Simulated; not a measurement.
**Single-point calculation, with input and output: Ti$_{2}$O$_{5}$ (part 1 of 2)**

- system: Ti$_{2}$O$_{5}$ (slab, 14 atoms in the cell)
- method: DFT PBE, scalar-relativistic, plane waves, PAW, spin-polarised

The structure derives from an entry of the Crystallography Open Database. It belongs to a series of runs on one base structure; here: Ti vacancy. Figures and captions count atoms from 1; the log counts them from 0 in places.

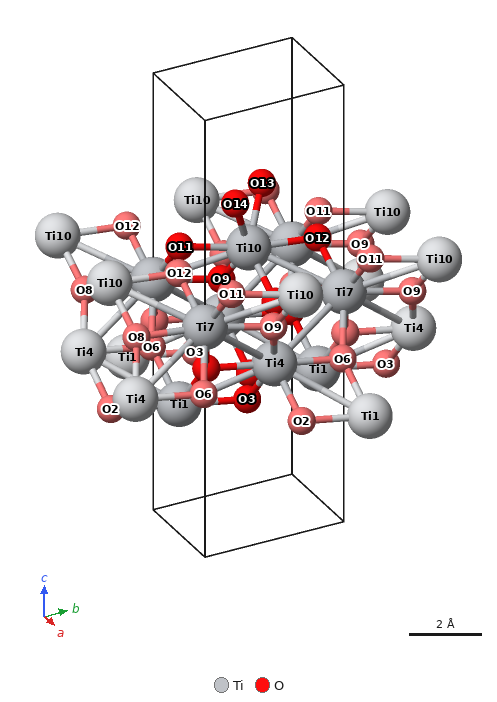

The input geometry (ball-and-stick view of the cell of the calculation, with the vacuum cut short, seen slightly off an axis; neighbours outside the cell are drawn fainter; atoms are numbered from 1 in the order of the input). An atom can appear more than once, as a periodic image.

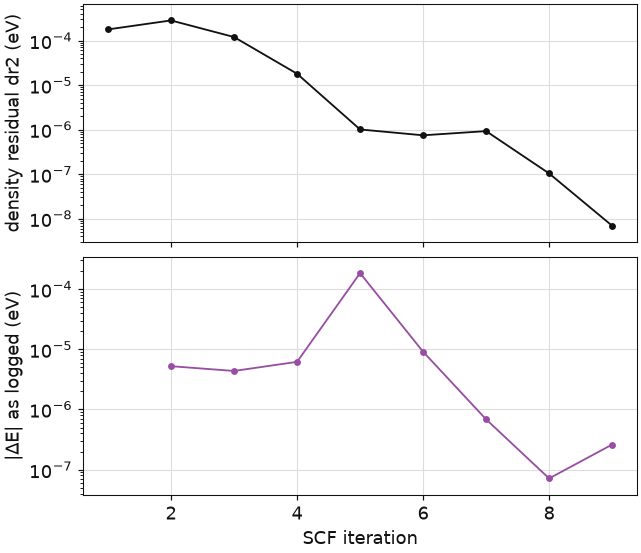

Convergence of the self-consistent field: density residual dr2 and size of the energy change against the SCF iteration. The residual falls almost steadily, with no more than small rises.

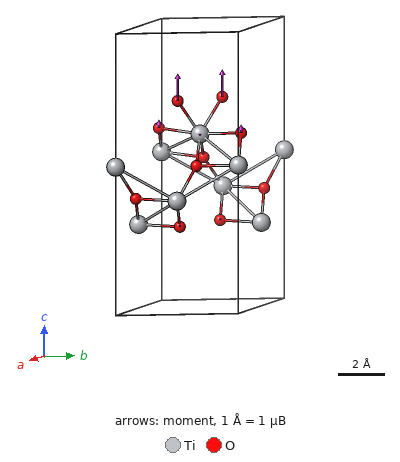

Magnetic moments of the sites as pink arrows (ball-and-stick view of the cell of the calculation, with the vacuum cut short, seen slightly off an axis); small moments hardly show. The run is collinear, so the axis drawn is arbitrary. Site moments: O13, O14 (1.23 μB); O11, O12 (0.38 μB); O2, O3 (0.11 μB); Ti10 (−0.09 μB). They are counted near the atoms and needn't add up to the moment of the cell. Atoms are counted from 1 in the order of the input.

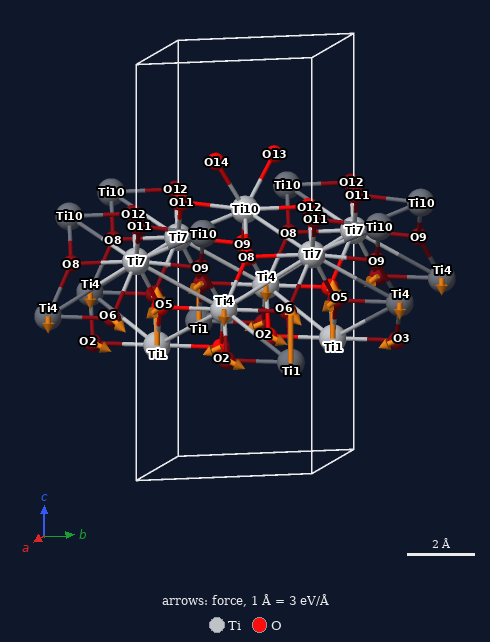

Forces on the atoms as orange arrows (ball-and-stick view of the cell of the calculation, with the vacuum cut short, seen slightly off an axis; neighbours outside the cell are drawn fainter; atoms are numbered from 1 in the order of the input); the smallest are left out. The largest act on Ti1 (5.34 eV/Å); O5, O6 (1.91 eV/Å); O2, O3 (1.84 eV/Å). The geometry is not a stationary point of this energy.

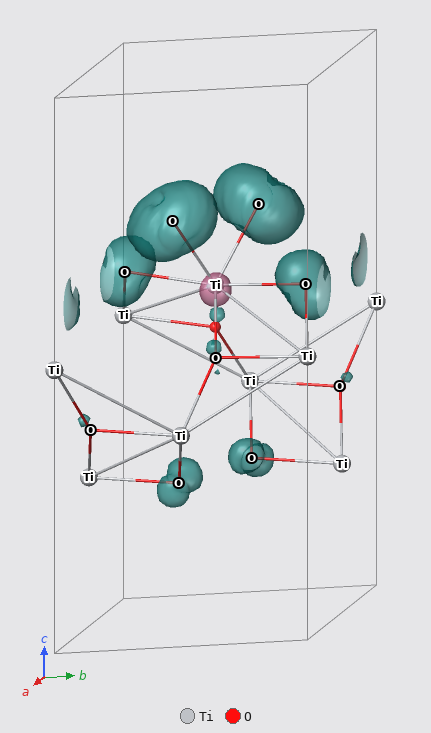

Isosurfaces of the spin density (up minus down) at +0.08 (teal) and −0.08 e/Å³ (pink), seen slightly off an axis. Sticks mark near contacts. The cell of the calculation (14 atoms) carries 4.0 μB net. Core electrons are frozen (PAW), so the fields are smoothed inside the atomic spheres.

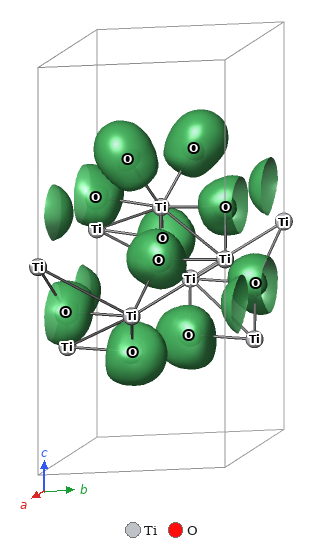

Isosurface of the ELF at 0.7 (green), seen slightly off an axis. Only the valence region is drawn (cores and ρ < 0.01 e/Å³ removed). Sticks mark near contacts. Along the contacts the grid gives the following. Ti–O (1.84 Å): the ELF is about 0.25 at the midpoint (a polar contact without a shared pair, in a metal). Ti–Ti (2.94 Å): the ELF is about 0.15 at the midpoint; no localised pair between them.

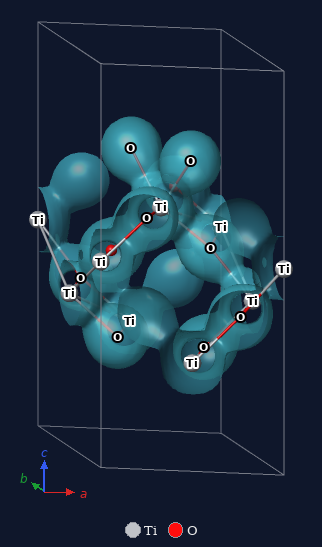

Isosurface of the valence charge density (pseudo) at 0.4 e/Å³ (cyan), seen slightly off an axis. Sticks mark near contacts. At this value the density is joined into sheets; it holds about 85 % of the electrons treated as valence (semicore included). It is pinched off along the Ti–Ti (2.94 Å) contacts. On the grid the lowest density along these lines, outside the cores, is 0.96 e/Å³ (Ti–O, 1.84 Å), 0.28 e/Å³ (Ti–Ti, 2.94 Å), 0.82 e/Å³ (Ti–O, 1.89 Å) and 0.76 e/Å³ (Ti–O, 1.94 Å).

These pictures come from the run below.

**Input**
```yaml
crystal:
  lattice:
    - [5.35279833, 0.0, 0.0]
    - [-2.67639917, 4.757, 0.0]
    - [0.0, 0.0, 25.3527981246]
  atoms:
    - { symbol: Ti, position: [0.5, 0.0, 0.3944337801] }
    - { symbol: O, position: [0.2934, 0.5868, 0.3944337801], spin: 0.12 }
    - { symbol: O, position: [0.7066, 0.4132, 0.3944337801], spin: 0.12 }
    - { symbol: Ti, position: [0.0, 0.5, 0.4472168854] }
    - { symbol: O, position: [0.7934, 0.0868, 0.4472168854] }
    - { symbol: O, position: [0.2066, 0.9132, 0.4472168854] }
    - { symbol: Ti, position: [2.826e-06, -4.715e-07, 0.5086556455] }
    - { symbol: O, position: [0.7992815121, 0.5830133128, 0.5031555647] }
    - { symbol: O, position: [0.2007226785, 0.4169865999, 0.5031537648] }
    - { symbol: Ti, position: [0.4999980719, 0.4999938648, 0.5517741168] }
    - { symbol: O, position: [0.2838198741, 0.0843440238, 0.5579114556], spin: 0.42 }
    - { symbol: O, position: [0.7161698785, 0.9156526837, 0.5579097522], spin: 0.42 }
    - { symbol: O, position: [0.3854395404, 0.6385969528, 0.6133098903], spin: 1.36 }
    - { symbol: O, position: [0.6146058862, 0.3614017602, 0.6133066708], spin: 1.36 }
basis:
  ecutwfc: 420.0
  fft_grid_basis: typed
kpoints:
  mp_grid: { grid: [11, 11, 1] }
hamiltonian:
  xc: pbe
  pseudopotentials: { kind: paw }
scf:
  occupations: { method: gaussian, width: 0.05 }
output:
  forces: true
  eigenvalues: true
  populations: true
  band_densities:
    - { e_range: [-2.0, -1.0] }
    - { e_range: [-1.0, -0.5] }
    - { e_range: [-0.5, -0.25] }
    - { e_range: [-0.25, 0.0] }
    - { e_range: [0.0, 0.25] }
    - { e_range: [0.25, 0.5] }
    - { e_range: [0.5, 1.0] }
    - { e_range: [1.0, 1.5] }
  band_residual_tolerance: 1.0e-05
  write_potential: true
  elf: true
  write_density: true
  volumetric_format: npy
efield:
  axis: 3
  dipole_correction: true
  ramp_width: 0.04
magnetization:
  spin_polarized: true
checkpoint:
  read: start.run
  write: ck
  compress: false
  write_wavefunctions: false
  write_every: 100000
```

Launched with:
```bash
dft run input.yaml --threads 4 --pin off --max-ram 8847MiB --backend cpu --events-out ev --progress --plain --runs-dir out
```

**Output**
```
Warning: checkpoint.read: spin seed differs: saved fa76fbaba263…, current c852165b663f…; the loaded state replaces the seed-built initial guess (but the starting_ns of a DFT+U solve that opens without the state's occupation matrices), so the run may converge into the producing seed's basin, or, where the symmetry group that follows from this deck's starting moments and starting_ns does not hold the saved magnetisation, lose that magnetisation at its first build. Where atoms have moved since the state was saved, this difference can also decide whether moments are moved with them. A self-consistent run of this deck without the state starts from its starting moments and, under a DFT+U term, its starting_ns
Engine: dft, aarch64-unknown-linux-gnu
Pseudopotentials: kind: paw
Pseudopotential: Ti, paw, valence charge 12, recommended cutoff 420 eV (normal), Ti.paw
Pseudopotential: O, paw, valence charge 6, recommended cutoff 420 eV (normal), O.paw
Functional definition: PBE
  parameter kappa = 0.804
  parameter beta = 0.06672455060314922
  exchange = pbe_x(kappa = kappa, mu = beta*pi^2/3)
  correlation = pbe_c(beta = beta)
Crystal: 14 atoms, lattice volume = 645.565 Å³
Basis set: ecut = 420 eV, 12559 PW (Γ), exchange–correlation on 72×80×360 points (8 copies of the dense FFT grid, shifted against one another)
Bands: 70, of which v1, the nominal top of the filled ones, is band 54 counted from 1 (53 counted from 0)
Symmetry: 1 space group operations
k-points: 61 of 121 (time reversal used)
Non-local potential: Ti, projectors of the file, l = 0: 3, l = 1: 2, l = 2: 3, l = 3: 1
Non-local potential: O, projectors of the file, l = 0: 2, l = 1: 2, l = 2: 1
PAW form: soft (Blöchl's): semilocal exchange-correlation on the pseudo side does not see the compensation charge
PAW one-centre angular grid: Ti, 590 points (default); XC on 64 Gauss nodes
PAW one-centre angular grid: O, 110 points (default); XC on 64 Gauss nodes
Initial density: read from a saved state, or passed on in memory by an earlier SCF of this step, an earlier step, the calling program or the single point that the run made first
Stability of the state it starts from, as read at its close in the collinear treatment: not read negative (Ritz values of 1 − χ₀K, real part plus size of imaginary part, from 0.79 to 0.86, by its mixing steps under no symmetry); its run was given moments
Starting moments: Σ|m| = 3.8 μB on 6 of 14 sites; this step starts from the density that it was given
Initial wavefunctions: pseudopotential atomic-orbital guess
Functional: x = pbe(κ = 0.804, μ = 0.2195149727645171), c = pbe(β = 0.06672455060314922)
iter 1 solved again at ethr=6.14e-7 eV; its pass at ethr=3.10e-3 eV (dr2=6.64e-4 eV) is discarded
```

The run behind this (14 atoms in its input) took 4.2 min of wall time on 4 threads of Arm Neoverse V1, with a peak memory of 3.7 GiB. The host was shared with other jobs. The program was a development build.
